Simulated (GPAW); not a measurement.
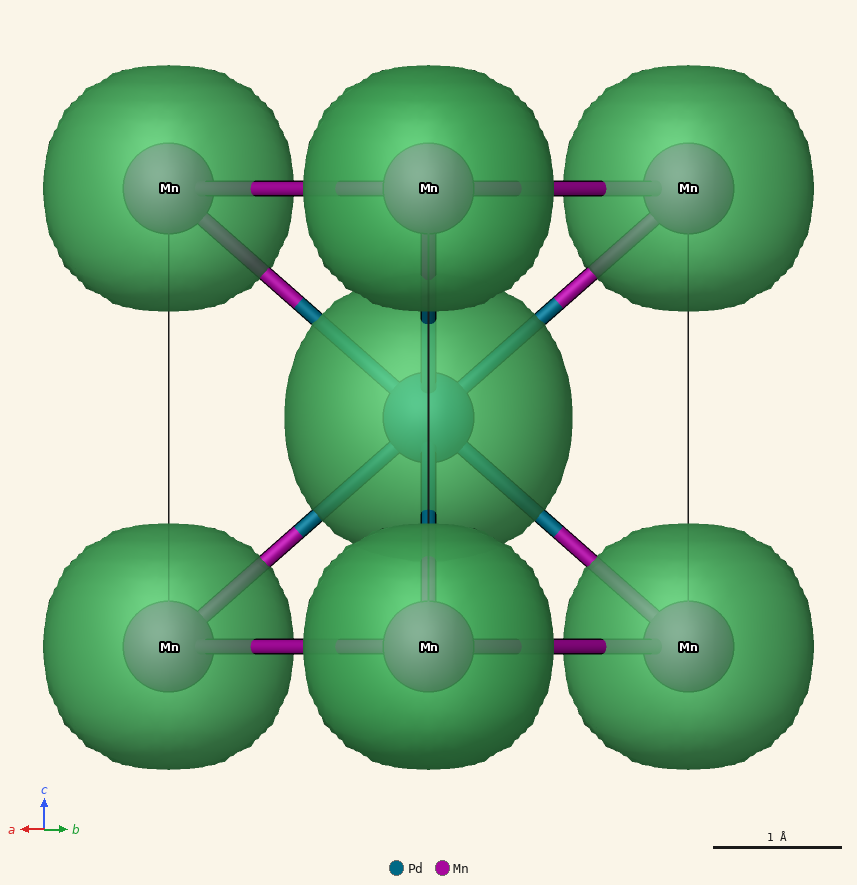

Figure 1: MnPd. Isosurface of the valence charge density (pseudo) at 0.4 e/Å³ (green), seen along [110]. Sticks mark near contacts.

Space group P4/mmm; computed pressure about −4 GPa in this cell; spin-polarised.

All numbers below come from Kohn-Sham DFT of a periodic cell, PBEsol, PAW data sets made by gpaw-setup for the functional in GPAW.

Core electrons are frozen (PAW), and the valence fields are smoothed inside the atomic spheres.

Input file:

```
from ase.dft.bandgap import bandgap
from ase.io import read, write
from ase.units import Bohr, GPa
from gpaw import GPAW, PW, setup_paths
from gpaw.elf import elf_from_dft_calculation

setup_paths.insert(0, '.')

atoms = read('POSCAR')
atoms.set_initial_magnetic_moments([0.0, 4.0])

calc = GPAW(mode=PW(600),
            xc='PBEsol',
            kpts={'size': (9, 9, 8), 'gamma': True},
            occupations={'name': 'methfessel-paxton', 'order': 0, 'width': 0.02},
            nbands=29,
            convergence={'density': 1e-05, 'energy': 1e-05},
            maxiter=150,
            txt='gpaw.txt')
atoms.calc = calc
energy = atoms.get_potential_energy()
forces = atoms.get_forces()
stress = atoms.get_stress()
calc.write('gs.gpw')
write('result.traj', atoms)
print(f'Energy: {energy:.6f} eV')
print('Forces (eV/A):')
print(forces.round(4))
print('Stress (GPa):', (stress / GPa).round(3))
print('Moments:', calc.get_magnetic_moments().round(3))
print('Fermi level:', round(calc.get_fermi_level(), 4), 'eV')
print(f'Gap: {bandgap(calc)[0]:.4f} eV, direct: {bandgap(calc, direct=True)[0]:.4f} eV')

# fields on the real-space grid
write('density.cube', atoms, data=calc.get_pseudo_density() * Bohr**3)
write('potential.cube', atoms, data=calc.get_electrostatic_potential())
write('spin.cube', atoms, data=(calc.get_pseudo_density(spin=0) - calc.get_pseudo_density(spin=1)) * Bohr**3)
write('elf.cube', atoms, data=elf_from_dft_calculation(calc).data)
```

Run with:

```sh
gpaw-setup -f PBEsol Mn Pd
OMP_NUM_THREADS=1 python run.py
```

Below, planes, directions and counts refer to the conventional cell (a = 2.88 Å, b = 2.88 Å, c = 3.58 Å, α = 90.00°, β = 90.00°, γ = 90.00°).

Q: Which contacts does the surface bridge?

A: At this value the density breaks into separate islands; it holds about 85 % of the electrons treated as valence. It bridges none of the near contacts. It is pinched off along the sampled Mn–Pd (2.71 Å), Pd–Pd (2.88 Å) and Mn–Mn (2.88 Å) contacts. On the grid the lowest density along these lines, outside the cores, is 0.27 e/Å³ (Mn–Pd, 2.71 Å), 0.27 e/Å³ (Pd–Pd, 2.88 Å) and 0.18 e/Å³ (Mn–Mn, 2.88 Å).

The PBEsol single point behind this (2 atoms in its input) took 70 s of wall time on one thread of Intel Xeon 6975P-C (Granite Rapids). The host was shared with other jobs.
